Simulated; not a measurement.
Single-point calculation, with input and output: C₄H₁₀InN

The run: single-point calculation of C₄H₁₀InN, SMILES CC#[N+][InH-]([CH3])[CH3]. Method and program: RKS PBE/STO-3G.

Some settings of this run were made unusual or wrong on purpose. The geometry comes from this level: PBE0-D4/def2-TZVP.

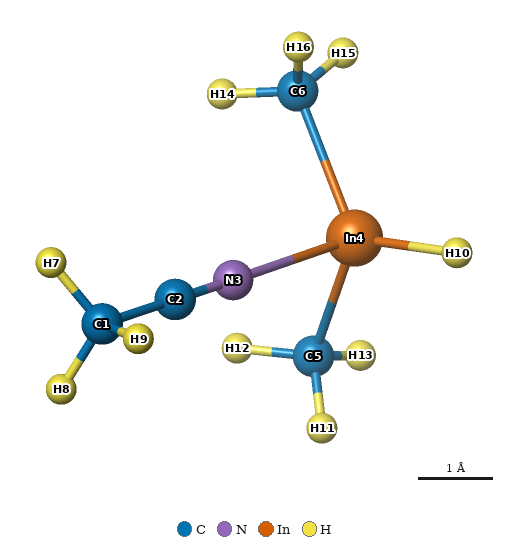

Fig. 1: The input geometry (ball-and-stick view, seen at a tilt; atoms are numbered from 1 in the order of the input). Sticks mark near contacts. Bond lengths as drawn: C–C 1.44 Å, C–H 1.09 Å, C–In 2.17 Å, C–N 1.15 Å, H–In 1.74 Å and In–N 2.45 Å.

### The input
```yaml
crystal:
  periodic: [false, false, false]
  atoms:
    - {symbol: C, position_ang: [0.666672, -1.719062, 2.966827]}
    - {symbol: C, position_ang: [0.545149, -0.865306, 1.807491]}
    - {symbol: N, position_ang: [0.449956, -0.187632, 0.889281]}
    - {symbol: In, position_ang: [0.212505, 1.234647, -1.089288]}
    - {symbol: C, position_ang: [0.742136, -0.313508, -2.514447]}
    - {symbol: C, position_ang: [-1.884300, 1.686695, -0.759692]}
    - {symbol: H, position_ang: [-0.296828, -1.794508, 3.472877]}
    - {symbol: H, position_ang: [0.988780, -2.715199, 2.660103]}
    - {symbol: H, position_ang: [1.401573, -1.302081, 3.656909]}
    - {symbol: H, position_ang: [1.418682, 2.393727, -0.603799]}
    - {symbol: H, position_ang: [1.741085, -0.705456, -2.313515]}
    - {symbol: H, position_ang: [0.027155, -1.138066, -2.477736]}
    - {symbol: H, position_ang: [0.738933, 0.088370, -3.530695]}
    - {symbol: H, position_ang: [-2.490838, 0.779782, -0.806473]}
    - {symbol: H, position_ang: [-2.249377, 2.374843, -1.526252]}
    - {symbol: H, position_ang: [-2.034084, 2.160053, 0.212707]}
basis:
  gaussian: {orbitals: STO-3G, final_grid: {core_spheres: 1, valence_spheres: 1, degree: 3}}
hamiltonian: {xc: {name: PBE}}
scf: {lower_state_search: full}
```

Run as:
```bash
dft run in.yaml --threads 4 --pin off --events-out ev --progress --plain --max-ram 11315MiB
```

### Output
```
Functional definition: PBE
  name "PBE"
  cite "Perdew, Burke & Ernzerhof, Phys. Rev. Lett. 77, 3865 (1996) doi:10.1103/PhysRevLett.77.3865"
  parent pbe
  parameter kappa = 0.804
  parameter beta = 0.06672455060314922
  exchange = pbe_x(kappa = kappa, mu = beta*pi^2/3)
  correlation = pbe_c(beta = beta)
850 factors; integrals over basis functions are off by at most 8.2e-5 eV
mean field evaluation 1: about -160395.5356 eV, gradient 3.3e1 eV
mean field evaluation 2: about -160331.7341 eV, gradient 1.2e2 eV
mean field evaluation 4: about -160207.1892 eV, gradient 1.4e2 eV
mean field evaluation 8: about -160378.6838 eV, gradient 9.2e1 eV
mean field evaluation 16: about -160403.8222 eV, gradient 1.4e-1 eV
mean field evaluation 32: about -160382.6594 eV, gradient 3.8e1 eV
mean field evaluation 64: about -160403.1928 eV, gradient 9.3e0 eV
mean field evaluation 96: about -160311.0983 eV, gradient 2.0e2 eV
mean field evaluation 128: about -160391.2891 eV, gradient 3.3e1 eV
mean field evaluation 160: about -160401.3716 eV, gradient 2.0e1 eV
mean field -160403.82264873 eV, -5894.7317567249 hartree, gradient 1.2e-5 eV, S^2 0.000000; 6 other end points of the search recorded, 0 dependent functions left out
reference -160403.82265272 eV, -5894.7317568714 hartree; 45, 45 occupied and 17, 17 virtual orbitals, 850 factors
Total energy: -160403.82265272 eV, -5894.7317568714 hartree
```

### Outcome

| quantity | value |
| --- | --- |
| outcome | converged |
| total energy | −160403.8227 eV |
| SCF solution under orbital rotations | stable |
| hardware | 4 threads of Intel Xeon, 31 GiB of memory available, shared host |
| wall time | 1.4 s (CPU time 4.2 s) |
| peak memory | 0.11 GiB |

### Diagnosis

This input holds a deliberate fault: grid. The run converged all the same; its numbers are those of the faulty input and shouldn't be used.
